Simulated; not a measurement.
# BP (F-43m): V_B, q = −1

Aim: the structure, spin and electronic states of V_B in BP (F-43m) with charge −1. The model is a cell of 36 host atoms with 1 B taken out.

Main program and level: unnamed code; plane-wave PAW DFT, r2SCAN; relaxation and single points of a defect supercell at fixed charge in a uniform background.

## 1. Starting point

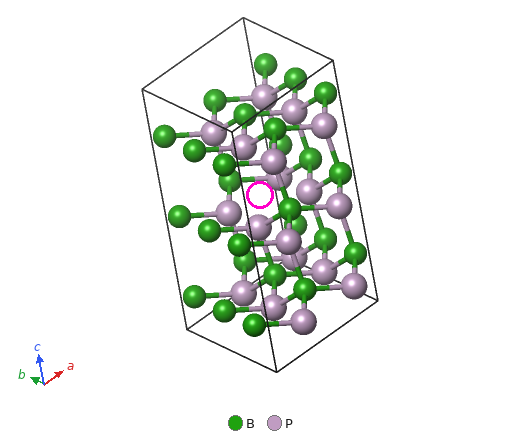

The starting structure, seen slightly off an axis (boron green, phosphorus pink). A ring marks the centre wherever it is empty. Some periodic images of atoms are drawn too.

The cell holds 35 atoms: 17 B and 18 P. Cell: a = 6.415 Å, b = 9.623 Å, c = 9.623 Å, α = 60.0°, β = 60.0°, γ = 60.0°. It derives from BP (space group F-43m). Nearest the centre at fractional (0.500, 0.333, 0.667): P4 at 1.96 Å, P22 at 1.96 Å, P6 at 1.96 Å, P10 at 1.96 Å, B9 at 3.21 Å, B11 at 3.21 Å, B32 at 3.21 Å, B5 at 3.21 Å. The cell carries charge −1.

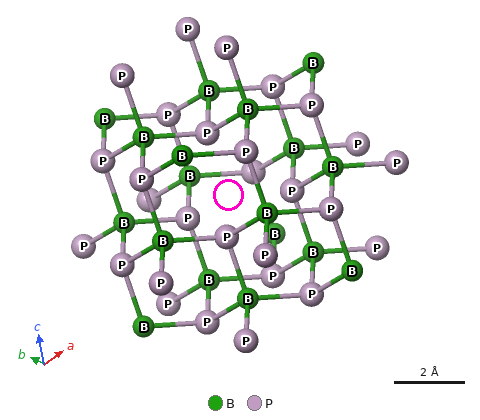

The atoms within 5 Å of the centre. A ring marks the centre wherever it is empty.

As a file:

```xyz
35
Lattice="0.0000 4.5364 4.5364 6.8046 0.0000 6.8046 6.8046 6.8046 0.0000" Properties=species:S:1:pos:R:3 pbc="T T T"
B     0.0000    0.0000    0.0000
P     3.4023    3.4023    3.4023
B     2.2682    2.2682    0.0000
P     5.6705    5.6705    3.4023
B     4.5364    4.5364    0.0000
P     7.9386    7.9386    3.4023
B     2.2682    0.0000    2.2682
P     5.6705    3.4023    5.6705
B     4.5364    2.2682    2.2682
P     7.9386    5.6705    5.6705
B     6.8046    4.5364    2.2682
P    10.2068    7.9386    5.6705
B     4.5364    0.0000    4.5364
P     7.9386    3.4023    7.9386
B     6.8046    2.2682    4.5364
P    10.2068    5.6705    7.9386
B     9.0727    4.5364    4.5364
P    12.4750    7.9386    7.9386
B     0.0000    2.2682    2.2682
P     3.4023    5.6705    5.6705
B     2.2682    4.5364    2.2682
P     5.6705    7.9386    5.6705
B     4.5364    6.8046    2.2682
P     7.9386   10.2068    5.6705
B     2.2682    2.2682    4.5364
P     5.6705    5.6705    7.9386
B     4.5364    4.5364    4.5364
P     7.9386    7.9386    7.9386
P    10.2068   10.2068    7.9386
B     4.5364    2.2682    6.8046
P     7.9386    5.6705   10.2068
B     6.8046    4.5364    6.8046
P    10.2068    7.9386   10.2068
B     9.0727    6.8046    6.8046
P    12.4750   10.2068   10.2068
```

Known beforehand: the electronic dielectric constant, 9.31, and the static one, 9.42, computed on the host (DFPT, PBEsol, on the r2SCAN cell), and a cell off the functional's own equilibrium shifts the ionic part.

The cell's shortest repeat is 6.4 Å.

The run is spin-polarised, with the moment locked to 2 μB.

## 2. Geometry, r2SCAN

Random displacements of about 0.05 Å break the site symmetry at the start, so that the relaxation can reach a distorted minimum if there is one. Forces are taken at one point at (¼, ¼, ¼). The cell holds 1 electron more than the neutral one, with a uniform background that keeps it neutral on the whole. The moment is locked at 2 μB to get this spin state; other moments, where tried, are runs of their own.

File qm1_M2.relax/input.yaml:

```yaml
crystal:
  lattice:
    - [0.0, 2.26818541, 2.26818541]
    - [2.26818541, 0.0, 2.26818541]
    - [2.26818541, 2.26818541, 0.0]
  atoms:
    - { symbol: B, position: [0.0, 0.0, 0.0] }
    - { symbol: P, position: [0.75, 0.75, 0.75] }
  supercell: [2, 3, 3]
  defects: [{ vacancy: 28 }]
total_charge: -1
basis:
  ecutwfc: 500
  xc_grid: 2
hamiltonian:
  xc: r2scan
  pseudopotentials: { kind: paw, paw: { folder: soft_1 } }
kpoints:
  mp_grid: { grid: [1, 1, 1], shift: [0.25, 0.25, 0.25] }
magnetization:
  spin_polarized: true
  initial_magnetization: 2
  spin_locking: { lock_magnetization: hard }
scf:
  occupations: { method: fixed }
  max_iter: 80
output:
  forces: true
  charged_corrections: { epsilon: 9.31, static_epsilon: 9.42 }
relax:
  f_tol: 0.02
  max_steps: 80
  random_displacement: { amplitude: 0.05, seed: 4730 }
checkpoint:
  write: "../qm1_M2.relax.run"
  compress: false
  write_wavefunctions: true
  write_every: 100000
```

Started as:

```sh
dft run input.yaml --threads 4 --pin off --max-ram 7536MiB --backend cpu --events-out ev --progress --plain --runs-dir out
```

Numbers of over 12 decimals in the logs are rounded to 6 here.

Output:

```text
[... repeated set-up lines and file paths are left out, and long positions are rounded to six places ...]
Warning: This run holds its total moment fixed (magnetization.spin_locking.lock_magnetization: hard) and mixes its density by anderson or broyden (scf.mixing.algorithm, typed or taken by auto). [...]
Engine: dft, x86_64-unknown-linux-gnu
Pseudopotentials: kind: paw
Pseudopotential: B, paw, valence charge 3, recommended cutoff 500 eV (meta_gga), soft_1/B.paw
Pseudopotential: P, paw, valence charge 5, recommended cutoff 500 eV (meta_gga), soft_1/P.paw
Functional definition: r2SCAN
  parameter k0 = 0.174
  parameter k1 = 0.065
  parameter a1 = 4.9479
  exchange = r2scan_x(k0 = k0, k1 = k1, a1 = a1)
  correlation = r2scan_c
Crystal: 35 atoms, lattice volume = 420.086 Å³
Basis set: ecut = 500 eV, 10687 PW (Γ), exchange–correlation on 96×144×144 points (8 copies of the dense FFT grid, shifted against one another)
Bands: 107, of which v1, the nominal top of the filled ones, is band 71 counted from 1 (70 counted from 0)
Symmetry: 1 space group operations
k-points: 1
Non-local potential: B, projectors of the file, l = 0: 2, l = 1: 2, l = 2: 1
Non-local potential: P, projectors of the file, l = 0: 2, l = 1: 2, l = 2: 1
PAW form: soft (Blöchl's): semilocal exchange-correlation on the pseudo side does not see the compensation charge
PAW frozen core: B, regenerated for the run's functional (the file was generated under x = pbe(κ = 0.804, μ = 0.219515), c = pbe(β = 0.066725))
PAW frozen core: P, regenerated for the run's functional (the file was generated under x = pbe(κ = 0.804, μ = 0.219515), c = pbe(β = 0.066725))
PAW one-centre angular grid: B, 302 points (default); XC on 223 of its mesh's 2233 points in the sphere
PAW one-centre angular grid: P, 302 points (default); XC on 160 Gauss nodes
Initial density: superposition of atomic densities (chi_scale 0.1, normalization cell)
Starting moments: Σ|m| = 2 μB on 35 of 35 sites
Initial wavefunctions: pseudopotential atomic-orbital guess
Functional: x = r2scan, c = r2scan; τ floored in thin density (d = 2e-4 eV/Å³)
SCF iter   1: F=—  HF=-16334.199018 eV  |F-HF|=—  |Δ(HF+E_count)|=         —  Δρ=4.17e-2 (↑4.13e-2 ↓4.17e-2)  dr2=3.07e1  dr2_τ=9.30e-1  dr2_m=1.17e-1  M=2.000 μB ∫|m|=2.006 μB  β_m=1.20  ethr=3.10e-3  ⟨swp⟩=6.0  Hψ=806  notcnv=0  defer=66
preconditioner: auto → Resta (q_TF=auto, 2.277 Å⁻¹)  ε∞=4.5  [insulator: Δε(μ)=0.255 eV  Ē_g=11.471 eV  n_scr=82 (ndim 8)  ℏωp=21.6 eV  f_vac=0.000  ε∞_Penn≈4.5]
spin=Collinear: Resta preconditioning applied to the charge; magnetization (m = ρ↑ − ρ↓) channel mixes plain (no charge-response kernel on spin).
SCF iter   2: F=—  HF=-16330.560898 eV  |F-HF|=—  |Δ(HF+E_count)|=    3.64e0  Δρ=2.84e-2 (↑2.84e-2 ↓2.84e-2)  dr2=1.37e1  dr2_τ=2.95e-2  dr2_m=1.96e-3  M=2.000 μB ∫|m|=2.127 μB  β_m=1.20  ethr=3.10e-3  ⟨swp⟩=2.5  Hψ=348  notcnv=0  defer=66  κ⁻¹=1.0e0(r=1)
SCF iter   3: F=—  HF=-16328.533955 eV  |F-HF|=—  |Δ(HF+E_count)|=    2.03e0  Δρ=1.05e-2 (↑1.03e-2 ↓1.05e-2)  dr2=1.64e0  dr2_τ=6.66e-3  dr2_m=2.02e-3  M=2.000 μB ∫|m|=2.205 μB  β_m=1.20  ethr=3.10e-3  ⟨swp⟩=2.5  Hψ=307  notcnv=0  defer=66  κ⁻¹=7.1e-2(r=2)
SCF iter   4: F=—  HF=-16328.491261 eV  |F-HF|=—  |Δ(HF+E_count)|=   4.27e-2  Δρ=5.13e-3 (↑5.08e-3 ↓5.13e-3)  dr2=4.56e-1  dr2_τ=1.36e-3  dr2_m=2.58e-4  M=2.000 μB ∫|m|=2.181 μB  β_m=1.20  ethr=1.15e-3  ⟨swp⟩=3.0  Hψ=332  notcnv=0  defer=68  κ⁻¹=7.4e-3(r=3)
SCF iter   5: F=—  HF=-16328.472801 eV  |F-HF|=—  |Δ(HF+E_count)|=   1.85e-2  Δρ=1.14e-3 (↑9.70e-4 ↓1.14e-3)  dr2=1.25e-2  dr2_τ=2.52e-4  dr2_m=9.40e-4  M=2.000 μB ∫|m|=2.149 μB  β_m=1.20  ethr=3.21e-4  ⟨swp⟩=2.5  Hψ=285  notcnv=0  defer=68  κ⁻¹=4.2e-4(r=4)
SCF iter   6: F=—  HF=-16328.479381 eV  |F-HF|=—  |Δ(HF+E_count)|=   6.58e-3  Δρ=9.19e-4 (↑7.25e-4 ↓9.19e-4)  dr2=9.86e-3  dr2_τ=1.31e-4  dr2_m=2.32e-4  M=2.000 μB ∫|m|=2.163 μB  β_m=1.20  ethr=8.81e-6  ⟨swp⟩=3.0  Hψ=287  notcnv=0  defer=68  κ⁻¹=1.5e-4(r=5)
SCF iter   7: F=—  HF=-16328.480879 eV  |F-HF|=—  |Δ(HF+E_count)|=   1.50e-3  Δρ=7.09e-4 (↑5.51e-4 ↓7.09e-4)  dr2=7.01e-3  dr2_τ=6.03e-5  dr2_m=7.16e-5  M=2.000 μB ∫|m|=2.164 μB  β_m=1.20  ethr=6.94e-6  ⟨swp⟩=3.0  Hψ=299  notcnv=0  defer=68  κ⁻¹=3.1e-5(r=6)
SCF iter   8: F=—  HF=-16328.481072 eV  |F-HF|=—  |Δ(HF+E_count)|=   1.93e-4  Δρ=2.47e-4 (↑2.47e-4 ↓2.02e-4)  dr2=4.08e-4  dr2_τ=1.02e-5  dr2_m=7.44e-5  M=2.000 μB ∫|m|=2.158 μB  β_m=1.20  ethr=4.94e-6  ⟨swp⟩=3.0  Hψ=297  notcnv=0  defer=68  κ⁻¹=1.1e-5(r=7)
SCF iter   9: F=—  HF=-16328.481612 eV  |F-HF|=—  |Δ(HF+E_count)|=   5.39e-4  Δρ=2.53e-4 (↑1.26e-4 ↓2.53e-4)  dr2=6.25e-4  dr2_τ=4.89e-6  dr2_m=6.61e-5  M=2.000 μB ∫|m|=2.161 μB  β_m=1.20  ethr=2.88e-7  ⟨swp⟩=3.0  Hψ=302  notcnv=0  defer=68  κ⁻¹=3.7e-6(r=8)
SCF iter  10: F=—  HF=-16328.481765 eV  |F-HF|=—  |Δ(HF+E_count)|=   1.53e-4  Δρ=1.68e-4 (↑9.57e-5 ↓1.68e-4)  dr2=2.85e-4  dr2_τ=2.31e-6  dr2_m=2.31e-5  M=2.000 μB ∫|m|=2.162 μB  β_m=1.20  ethr=2.88e-7  ⟨swp⟩=3.0  Hψ=290  notcnv=0  defer=68  κ⁻¹=2.4e-6(r=8)
SCF iter  11: F=—  HF=-16328.481845 eV  |F-HF|=—  |Δ(HF+E_count)|=   7.96e-5  Δρ=5.52e-5 (↑5.18e-5 ↓5.52e-5)  dr2=3.54e-5  dr2_τ=3.42e-7  dr2_m=6.99e-7  M=2.000 μB ∫|m|=2.162 μB  β_m=1.20  ethr=2.01e-7  ⟨swp⟩=3.5  Hψ=319  notcnv=0  defer=68  κ⁻¹=8.3e-6(r=8)
SCF iter  12: F=—  HF=-16328.481860 eV  |F-HF|=—  |Δ(HF+E_count)|=   1.49e-5  Δρ=1.57e-5 (↑1.51e-5 ↓1.57e-5)  dr2=3.13e-6  dr2_τ=6.86e-8  dr2_m=2.35e-7  M=2.000 μB ∫|m|=2.162 μB  β_m=1.20  ethr=7.04e-9  ⟨swp⟩=5.5  Hψ=688  notcnv=0  κ⁻¹=6.6e-6(r=8)
SCF iter  13: F=—  HF=-16328.481860 eV  |F-HF|=—  |Δ(HF+E_count)|=   5.42e-7  Δρ=1.10e-5 (↑7.48e-6 ↓1.10e-5)  dr2=1.64e-6  dr2_τ=2.17e-8  dr2_m=9.00e-8  M=2.000 μB ∫|m|=2.162 μB  β_m=1.20  ethr=2.20e-9  ⟨swp⟩=4.0  Hψ=510  notcnv=0  κ⁻¹=6.1e-5(r=8)
SCF iter  14: F=-16328.481860 eV  HF=-16328.481860 eV  |F-HF|=2.19e-7  |Δ(HF+E_count)|=   1.05e-7  Δρ=5.95e-6 (↑3.89e-6 ↓5.95e-6)  dr2=3.78e-7  dr2_τ=7.82e-9  dr2_m=3.29e-8  M=2.000 μB ∫|m|=2.162 μB  ethr=1.16e-9  ⟨swp⟩=4.5  Hψ=515  notcnv=0
SCF 1 converged in 14 iterations: F = -16328.481860 eV  dr2 = 3.78e-7
  greatest PAW one-centre occupation: 0.791 electrons in one spin orbital (limit 2), on the P atom at site 21 (counted from 0), in its partial waves of l = 0
relax step   1: F+E_penalty+E_count = -16328.48186006 eV  Δ(F+E_penalty+E_count) = +0.000e0 eV  max|allowed force component| = 1.765e0 eV/Å  Δτ_max = 0.0000 Å  (14 SCF iters, dr2 threshold 1.00e-5 eV, accepted)
[... the SCF cycles and remarks between the steps are left out from here to the last step ...]
[...]
iter 1 solved again at ethr=3.55e-12 eV; its pass at ethr=3.10e-3 eV (dr2=5.04e-9 eV) is discarded
SCF iter   1: F=—  HF=-16329.420118 eV  |F-HF|=—  |Δ(HF+E_count)|=         —  Δρ=5.63e-7 (↑5.63e-7 ↓5.60e-7)  dr2=5.03e-9  dr2_τ=4.01e-11  dr2_m=9.93e-11  M=2.000 μB ∫|m|=2.165 μB  β_m=1.20  ethr=3.55e-12  ⟨swp⟩=1.0  Hψ=602  notcnv=0
SCF iter   2: F=-16329.420118 eV  HF=-16329.420118 eV  |F-HF|=1.07e-9  |Δ(HF+E_count)|=   1.27e-9  Δρ=4.22e-7 (↑4.12e-7 ↓4.22e-7)  dr2=2.91e-9  dr2_τ=1.42e-11  dr2_m=2.09e-11  M=2.000 μB ∫|m|=2.165 μB  ethr=3.55e-12  ⟨swp⟩=3.0  Hψ=367  notcnv=0
SCF 6 converged in 2 iterations: F = -16329.420118 eV  dr2 = 2.91e-9
NSCF: frozen V_eff on 1 k-points
the band table was solved once a step of the walk had ended and its energy, with any forces and stress, was formed, with the checks that follow a solve (884 applications of the Hamiltonian). They found nothing against the state; [...]
SCF converged after 2 iterations
Stability not checked: this state was not tested for a lower state beside it, because the mixer in use, unlike msr1, does not test its closes by its own steps (another_mixer; see scf.mixing.algorithm and scf.lower_state_search)
Magnetization: 2.0000 μB (72.0000 up, 70.0000 down)
Absolute magnetization: 2.1679 μB (∫|ρ↑−ρ↓|, with the PAW one-centre terms)
Spin contamination: 0.0108 ħ² per cell (⟨S²⟩ above its minimum at these occupations)
Per-site moments (μB) at R_I (Å): [(-0.00109647, 0.805803), (0.030338, 0.800713), (-0.00200345, 0.807023), [... 32 left out ...]
Free energy (F): -16329.420118 eV
Harris-Foulkes:  -16329.420118 eV  (|F-HF|=1.07e-9)
Internal energy: -16329.420118 eV  (E = F + TS)
E sigma→0 (E₀):  -16329.420118 eV
Fermi energy:    9.561149 (↑ 9.561149, ↓ 9.395374) eV
--- Per-component energies (eV) ---
  E_band       = 315.377541
  E_kinetic    = 2133.761336
  E_local      = -1139.613487  (includes V_loc(G=0)·N_el)
  E_nonlocal   = 695.470303
  E_hartree    = 325.040905
  E_xc         = -1801.521800
  E_vxc        = -1929.600612  (∫ρ·V_xc dr)
  E_paw        = -11542.608743  (= ΣΔE_a)
  E_vpaw       = -182.449459  (= ΣTr[D̂ρ^β])
  E_aug_tail   = 0.000005  (compensation charges beyond the density's cutoff)
  E_vtau       = 87.727512  (kinetic-family band-sum trace: ∫τ·v_τ [+ j·A + Jᵃ·Aᵃ] dr)
  E_ewald      = -4997.999959
  E_core_change = -1.948678  (= ΣΔE_core)
  E_smearing   = -0.000000  (= −TS)
  E_closure    = 0.000000  (closes the sum)
  E_deformation_potential = -15.923105  (in the stress; not in F)
  Σ components = -16329.420118   (vs F -16329.420118, Δ=0.00e0)
--- Forces (eV/Å), atoms counted from 1 ---
  atom   1  B      0.00259875     0.00015470     0.00050014
  atom   2  P      0.00183888     0.01074980    -0.00309195
  atom   3  B      0.00033260    -0.00240410     0.00038862
  atom   4  P      0.00275013     0.01342552     0.01439829
  atom   5  B     -0.00019264    -0.00046932    -0.00306452
  atom   6  P      0.00004531     0.00967658     0.00558727
  atom   7  B     -0.00218328    -0.00661326     0.00079051
  atom   8  P     -0.00326385    -0.00153870    -0.00286742
  atom   9  B      0.00044661    -0.01171195    -0.00065934
  atom  10  P     -0.00093535     0.00476302     0.01742504
  atom  11  B     -0.01030595    -0.01070513    -0.00744389
  atom  12  P     -0.00646969    -0.00148653    -0.00188382
  atom  13  B      0.00540677     0.00399072     0.00335720
  atom  14  P      0.00825146    -0.00095091     0.00363639
  atom  15  B      0.00217617     0.00066102     0.00091442
  atom  16  P      0.00147174    -0.00146651     0.01033242
  atom  17  B     -0.00156991    -0.00002240    -0.00605215
  atom  18  P     -0.00047510    -0.00500178     0.00256679
  atom  19  B      0.00590504     0.00056163    -0.00315018
  atom  20  P     -0.00084723     0.01102585     0.00145685
  atom  21  B     -0.00201667    -0.00095390    -0.00058171
  atom  22  P      0.01089936    -0.00636984     0.00355114
  atom  23  B     -0.00695686    -0.00411350    -0.00732249
  atom  24  P      0.00095772     0.00825235     0.00100034
  atom  25  B      0.00462064    -0.00618022    -0.00419464
  atom  26  P     -0.00124579     0.00887741    -0.00723512
  atom  27  B     -0.00781587    -0.00699278    -0.00729480
  atom  28  P     -0.00250647    -0.00604229     0.00057535
  atom  29  P     -0.00663431     0.00173739    -0.00503991
  atom  30  B      0.00072837     0.00092294     0.00266761
  atom  31  P      0.00313334     0.00166562    -0.00456202
  atom  32  B      0.00553437     0.00153325     0.00040673
  atom  33  P     -0.00512214    -0.00354364     0.00474767
  atom  34  B      0.00167529    -0.00031755    -0.00555859
  atom  35  P     -0.00514310     0.00219788    -0.00128827
  max |Σ_I F_I| component: 4.91e-3 eV/Å
--- Charged-cell corrections in eV (Makov–Payne, q = -1.000 e, ε = 9.420) ---
  F (periodic)     = -16329.420118  (uncorrected; the corrections below are reported, never added to it)
  E_corr1          = +0.286189  (monopole, q²α_M/2εL)
  F Makov-Payne    = -16329.133929  (F + E_corr1; no measured alignment; for a localised charge, not one spread in a band: unchecked)
  no potential alignment in this run, which stands beside a crystal: run the host's input off dft write-host-input, and read the two finished runs by dft place-levels (neither reads a slab, a wire or a sheet, whose cell leaves a vacuum)
--- Band table (eV) ---
  k-point 0 ↑: bands = ["-7.0967", "-5.5143", "-5.3085", "-5.2596", [... 99 left out ...] "14.9266", "14.9728", "15.0383", "15.1057"]
  k-point 0 ↓: bands = ["-7.0467", "-5.4620", "-5.2613", "-5.2312", [... 99 left out ...] "15.0316", "15.0483", "15.1440", "15.1721"]
--- Relaxed structure (5 steps of the walk, 5 accepted, 0 SCFs on fresh bases) ---
  F+E_penalty+E_count = -16329.42011807 eV   max|allowed force component| = 1.733e-2 eV/Å
  atoms:
    - { symbol: B, position: [-0.004455, 0.002165, 0.001639] }
    - { symbol: P, position: [0.373519, 0.250476, 0.249374] }
    - { symbol: B, position: [-0.004787, 0.001472, 0.335458] }
    - { symbol: P, position: [0.382048, 0.248768, 0.582786] }
    - { symbol: B, position: [-0.004785, 0.001947, 0.667975] }
    - { symbol: P, position: [0.373726, 0.253435, 0.916184] }
    - { symbol: B, position: [-0.001246, 0.334245, 0.002234] }
    - { symbol: P, position: [0.373018, 0.581591, 0.251929] }
    - { symbol: B, position: [-0.004747, 0.333971, 0.335955] }
    - { symbol: P, position: [0.373742, 0.582099, 0.587480] }
    - { symbol: B, position: [-0.001179, 0.334680, 0.668677] }
    - { symbol: P, position: [0.373808, 0.583126, 0.917081] }
    - { symbol: B, position: [-0.004146, 0.668244, 0.002152] }
    - { symbol: P, position: [0.372234, 0.916474, 0.250504] }
    - { symbol: B, position: [-0.004479, 0.667694, 0.336116] }
    - { symbol: P, position: [0.373510, 0.915400, 0.584438] }
    - { symbol: B, position: [-0.001215, 0.668277, 0.668197] }
    - { symbol: P, position: [0.373039, 0.917901, 0.915587] }
    - { symbol: B, position: [0.495405, 0.003679, -0.000476] }
    - { symbol: P, position: [0.871086, 0.250473, 0.251382] }
    - { symbol: B, position: [0.494483, 0.001372, 0.335340] }
    - { symbol: P, position: [0.876771, 0.250064, 0.584112] }
    - { symbol: B, position: [0.492454, 0.002888, 0.665995] }
    - { symbol: P, position: [0.874512, 0.250772, 0.916822] }
    - { symbol: B, position: [0.494897, 0.334183, 0.002330] }
    - { symbol: P, position: [0.872259, 0.582907, 0.251328] }
    - { symbol: B, position: [0.492460, 0.332019, 0.336892] }
    - { symbol: P, position: [0.874558, 0.582870, 0.584741] }
    - { symbol: P, position: [0.872713, 0.583620, 0.917532] }
    - { symbol: B, position: [0.494753, 0.668603, 0.002623] }
    - { symbol: P, position: [0.872529, 0.916626, 0.250552] }
    - { symbol: B, position: [0.495383, 0.665530, 0.337677] }
    - { symbol: P, position: [0.871110, 0.917422, 0.584452] }
    - { symbol: B, position: [0.494872, 0.668375, 0.668143] }
    - { symbol: P, position: [0.872244, 0.917443, 0.916833] }
```

Wall time 20 s (4 threads of AMD EPYC 9B45 (Zen 5), shared host); peak memory 1.2 GiB; 77 s of CPU time.

(Part 1 of 2 ends here.)

[Logs are printed without paths, hosts, clocks, repeated set-up lines and the standing remarks that a program may print on its own settings, such as how far it seeks lower states.]

[Hosts, paths, dates, database ids (printed as entryN), source tags and the programs' standing remarks are cut or masked in the printed files.]

[A defect's name tells the site on which it was built; relaxed atoms can leave that site.]

[For some hosts the program warned that the k-mesh of the response run may be too coarse for force constants and the static dielectric constant; such warnings are not shown here.]
